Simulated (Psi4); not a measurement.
**C2H8Si (dimethylsilane) at HSE06/def2-SVP**

What is the vertical ionisation energy of C2H8Si (dimethylsilane) at HSE06/def2-SVP? Input form: a Python script.

The results are computed with Psi4 1.11.

**Experimental background.**

From NIST CCCBDB, for the gas: dipole moment 0.75 D.

The runs below are set against these values where they give the same quantity.

### Step 1. The system as given

The species is C2H8Si (11 atoms), meant as a singlet with charge 0. As SMILES, `C[SiH2]C`. The shape is that of a PBE0-D4/def2-TZVP optimisation.

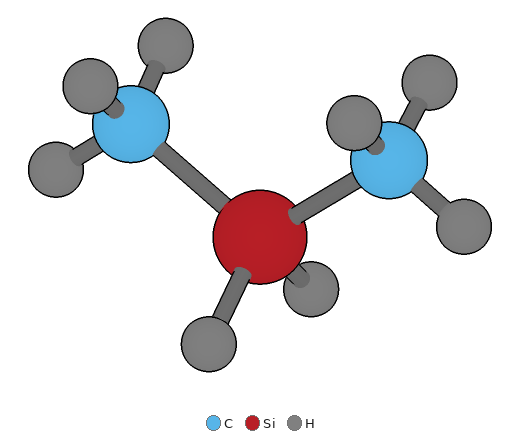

The structure, seen from a chosen angle (carbon blue, silicon red, hydrogen grey).

### Step 2. The energy at HSE06/def2-SVP

Contents of c2h8si.xyz:

```xyz
11
C2H8Si
C     -1.050200     0.967200    -0.661200
Si    -0.309200    -0.653200    -0.087600
C      1.346600    -0.392300     0.745700
H     -2.015800     0.806900    -1.146100
H     -0.391700     1.464600    -1.377800
H     -1.204900     1.644900     0.182100
H     -0.139900    -1.564200    -1.256100
H     -1.245100    -1.319300     0.863300
H      2.058200     0.075200     0.060400
H      1.772600    -1.342000     1.077400
H      1.244800     0.255200     1.620300
```

Contents of job.py:

```python
import psi4

psi4.set_memory('1600 MB')
psi4.set_num_threads(1)
psi4.core.set_output_file('psi4.out', False)

with open('c2h8si.xyz') as f:
    atoms = ''.join(f.readlines()[2:])
mol = psi4.geometry('0 1\n' + atoms + 'symmetry c1\nno_reorient\nno_com')

options = {'basis': 'def2-SVP', 'puream': True, 'e_convergence': 1e-09, 'd_convergence': 1e-08, 'scf_type': 'pk', 'dft_radial_points': 99, 'dft_spherical_points': 590}
psi4.set_options(options)

e_tot = psi4.energy('hse06')
print(f'total energy {e_tot:.8f} hartree = {e_tot * 27.211386:.5f} eV')
for k, v in sorted(psi4.core.scalar_variables().items()):
    print(f'{k:45s} {v:18.10f}')
```

On the command line:

```sh
$ python job.py
```

psi4.out:

```text
[...]
  Running in c1 symmetry.
[...]
  Nuclear repulsion =  114.158504220796615
[...]
  Multiplicity = 1
[...]
  Nalpha       = 17
  Nbeta        = 17
[...]
    Number of basis functions: 86
[...]
   @RKS iter   1:  -369.80002038301041   -2.01531e-01   9.68695e-03 ADIIS/DIIS
[...]
   @RKS iter  10:  -370.17519934815635   -5.11591e-13   6.53323e-09 DIIS
[...]
    Orbital Energies [Eh]
    ---------------------
    Doubly Occupied:
       1A    -66.212010     2A    -10.201719     3A    -10.201685
       4A     -5.298215     5A     -3.635278     6A     -3.635023
       7A     -3.634712     8A     -0.707367     9A     -0.680490
      10A     -0.492221    11A     -0.414080    12A     -0.410434
      13A     -0.392366    14A     -0.392004    15A     -0.312632
      16A     -0.311764    17A     -0.309236
[...]
  @RKS Final Energy:  -370.17519934815635
   => Energetics <=
    Nuclear Repulsion Energy =            114.1585042207966154
    One-Electron Energy =                -735.0512484840859315
    Two-Electron Energy =                 277.3931413672617055
    DFT Exchange-Correlation Energy =     -26.6755964521288043
    Empirical Dispersion Energy =           0.0000000000000000
    VV10 Nonlocal Energy =                  0.0000000000000000
    Total Energy =                       -370.1751993481563545
[...]
 Multipole Moments:
 ------------------------------------------------------------------------------------
     Multipole            Electronic (a.u.)      Nuclear  (a.u.)        Total (a.u.)
 ------------------------------------------------------------------------------------
 L = 1.  Multiply by 2.5417464519 to convert [e a0] to [Debye]
 Dipole X            :          4.8100989           -4.6717809            0.1383180
 Dipole Y            :         11.0073786          -10.7224950            0.2848836
 Dipole Z            :          1.3542964           -1.3150604            0.0392360
 Magnitude           :                                                    0.3191081
[...]
```

Standard output:

```text
total energy -370.17519935 hartree = -10072.98024 eV
CURRENT ENERGY                                   -370.1751993482
CURRENT REFERENCE ENERGY                         -370.1751993482
DD SOLVATION ENERGY                                 0.0000000000
DFT FUNCTIONAL TOTAL ENERGY                      -370.1751993482
DFT TOTAL ENERGY                                 -370.1751993482
DFT VV10 ENERGY                                     0.0000000000
DFT XC ENERGY                                     -26.6755964521
GRID ELECTRONS ALPHA                               17.0000011056
GRID ELECTRONS BETA                                17.0000011056
GRID ELECTRONS TOTAL                               34.0000022111
NUCLEAR REPULSION ENERGY                          114.1585042208
ONE-ELECTRON ENERGY                              -735.0512484841
PCM POLARIZATION ENERGY                             0.0000000000
PE ENERGY                                           0.0000000000
SCF ITERATION ENERGY                             -370.1751993482
SCF ITERATIONS                                     10.0000000000
SCF TOTAL ENERGY                                 -370.1751993482
TWO-ELECTRON ENERGY                               277.3931413673
XC GRID RADIAL POINTS                              99.0000000000
XC GRID SPHERICAL POINTS                          590.0000000000
XC GRID TOTAL POINTS                           607572.0000000000
```

Run time: 27 s. Hardware: 1 thread of AMD EPYC 9R45 (Zen 5), shared host; peak memory 1 GiB.

### Step 3. The doublet cation: energy and forces at UHSE06/def2-SVP

Contents of calc.py:

```python
import psi4

psi4.set_memory('1600 MB')
psi4.set_num_threads(1)
psi4.core.set_output_file('run.log', False)

geom = psi4.geometry("""
1 2
C     -1.98459038     1.82774311    -1.24948691
Si    -0.58430332    -1.23436910    -0.16554001
C      2.54470520    -0.74133956     1.40916877
H     -3.80930992     1.52482001    -2.16581511
H     -0.74020572     2.76769288    -2.60366465
H     -2.27693101     3.10841050     0.34411913
H     -0.26437268    -2.95590960    -2.37368499
H     -2.35289800    -2.49311568     1.63140056
H      3.88943431     0.14210740     0.11413946
H      3.34972853    -2.53601246     2.03599093
H      2.35233108     0.48225811     3.06192324
units au
symmetry c1
no_reorient
no_com
""")

psi4.set_options({
    'basis': 'def2-SVP',
    'reference': 'uks',
    'puream': True,
    'e_convergence': 1e-09,
    'd_convergence': 1e-08,
    'scf_type': 'pk',
    'dft_radial_points': 99,
    'dft_spherical_points': 590,
    'maxiter': 200,
})

e, wfn = psi4.gradient("hse06", return_wfn=True)
psi4.oeprop(wfn, "MULLIKEN_CHARGES", "WIBERG_LOWDIN_INDICES", "DIPOLE", title="HSE06")
print('gradient / Eh bohr^-1')
print(e.np.round(6))
print(f'energy = {wfn.energy():.10f} Eh')
```

On the command line:

```sh
$ python calc.py
```

run.log (excerpt; [...] marks lines left out):

```text
[...]
  Running in c1 symmetry.
[...]
  Nuclear repulsion =  114.158504277764436
[...]
  Multiplicity = 2
[...]
  Nalpha       = 17
  Nbeta        = 16
[...]
    Number of basis functions: 86
[...]
   @UKS iter   1:  -369.39787259164660    2.00617e-01   9.50173e-03 DIIS/ADIIS
[...]
   @UKS iter  22:  -369.77197153224796    5.55076e-10   6.28428e-09 DIIS
[...]
   @S^2 Observed:                7.578466659E-01
[...]
  @UKS Final Energy:  -369.77197153224796
   => Energetics <=
    Nuclear Repulsion Energy =            114.1585042777644361
    One-Electron Energy =                -726.4816715832344016
    Two-Electron Energy =                 268.9637222479497041
    DFT Exchange-Correlation Energy =     -26.4125264747277271
    Empirical Dispersion Energy =           0.0000000000000000
    VV10 Nonlocal Energy =                  0.0000000000000000
    Total Energy =                       -369.7719715322479601
[...]
  -Total Gradient:
     Atom            X                  Y                   Z
    ------   -----------------  -----------------  -----------------
       1       -0.008894450303    -0.063128848728     0.002720383181
       2        0.034735432127     0.071234619070     0.009900708334
       3       -0.043268604261    -0.043656325737    -0.017519712274
       4        0.009777233678     0.026695537752     0.002009201701
       5       -0.008648889501     0.001515012633     0.002767414692
       6       -0.002593703732     0.000142183144    -0.008874248535
       7       -0.001682838055    -0.003809963644    -0.000845047923
       8       -0.002008773554    -0.003722983321    -0.000227777050
       9        0.000843778919    -0.003854662689     0.008350197105
      10        0.014840909087     0.023782006216     0.004992277045
      11        0.006899581187    -0.005197231857    -0.003273491427
[...]
```

On the terminal:

```text
gradient / Eh bohr^-1
[[-0.008894 -0.063129  0.00272 ]
 [ 0.034735  0.071235  0.009901]
 [-0.043269 -0.043656 -0.01752 ]
 [ 0.009777  0.026696  0.002009]
 [-0.008649  0.001515  0.002767]
 [-0.002594  0.000142 -0.008874]
 [-0.001683 -0.00381  -0.000845]
 [-0.002009 -0.003723 -0.000228]
 [ 0.000844 -0.003855  0.00835 ]
 [ 0.014841  0.023782  0.004992]
 [ 0.0069   -0.005197 -0.003273]]
energy = -369.7719715322 Eh
```

It took 76 s on 1 thread of AMD EPYC 9R45 (Zen 5), shared host; peak memory 1 GiB.

### Step 4. Outcome

At HSE06/def2-SVP:

```
                                          quantity          value
                      singlet C2H8Si: total energy  -370.17520 Eh
                     singlet C2H8Si: dipole moment         0.81 D
                       singlet C2H8Si: HOMO energy       -8.41 eV
                       singlet C2H8Si: LUMO energy        1.24 eV
                     singlet C2H8Si: HOMO–LUMO gap        9.66 eV
                      doublet cation: total energy  -369.77197 Eh
doublet cation: HOMO energy (highest over α and β)      -14.36 eV
 doublet cation: LUMO energy (lowest over α and β)      -13.51 eV
                              doublet cation: ⟨S²⟩          0.758
          doublet cation: largest force on an atom     4.107 eV/Å
vertical ionisation energy (to the doublet cation)      10.972 eV
```

**Reading.** Removing an electron at fixed nuclei costs 10.97 eV (253 kcal/mol). The negative HOMO energy of the first species, 8.41 eV, lies 2.56 eV below that difference. At HSE06/def2-SVP: Experiment gives 0.75 D for the dipole moment (NIST CCCBDB), so the computed value is 0.06 D (8 %) too high.
